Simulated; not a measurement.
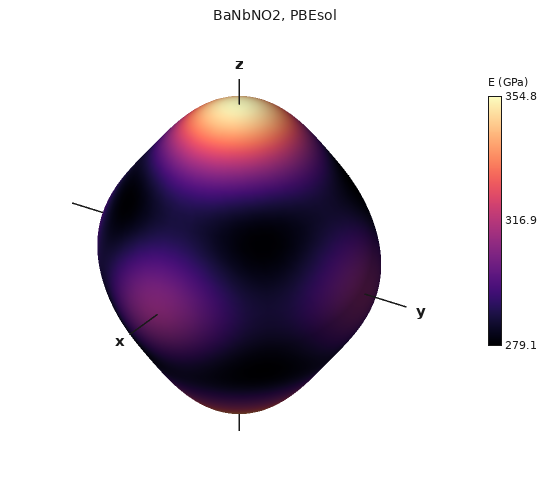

The plot gives the computed Young's modulus as a surface whose radius and colour give its value in each direction for BaNbNO₂, space group P4/mmm (No. 123).

Structure:
```yaml
crystal:
  lattice:
    - [4.08567, 0.00000, 0.00000]
    - [0.00000, 4.08567, 0.00000]
    - [0.00000, 0.00000, 4.08710]
  atoms:
    - { symbol: Ba, position: [0.00000, 0.00000, 0.00000] }
    - { symbol: Nb, position: [0.50000, 0.50000, 0.50000] }
    - { symbol: N, position: [0.50000, 0.50000, 0.00000] }
    - { symbol: O, position: [0.00000, 0.50000, 0.50000] }
    - { symbol: O, position: [0.50000, 0.00000, 0.50000] }
```

Computed with an electronic-structure code: elastic stress-strain coefficients at zero temperature from small strains of the given cell, Voigt order xx yy zz yz xz xy, Cartesian axes of the cell vectors; plane waves with PAW datasets, Γ-centred k mesh. Level: PBEsol, no spin polarisation.

wave cutoff 420 eV; k mesh 10×10×10; occupations Fermi–Dirac; smearing width 0.15 eV; ions relaxed; strain amplitude 0.005.

Q: Between which limits does E lie over all directions?

A: Over all directions E runs from 279 to 355 GPa, a ratio of 1.27.

Q: What is E along the Cartesian axes and along their diagonal?

A: E is 311 GPa along x, 311 GPa along y and 355 GPa along z, and 279 GPa along the body diagonal x + y + z.

Keep in mind: cell is a saddle point at the zone centre; metal sensitive to the k mesh; no spin polarisation, a magnetic state may lie lower.

Run time: the PBEsol elastic-constant run behind this (5 atoms in its input) took 2 min of wall time on 2 threads of Intel Xeon at 2.7 GHz, with a peak memory of 0.79 GiB. The command was `dft run input.yaml --threads 2 --pin off --max-ram 6144MiB --backend cpu --events-out ev --progress --plain --runs-dir out`. The host was shared with other jobs. The program was a development build.
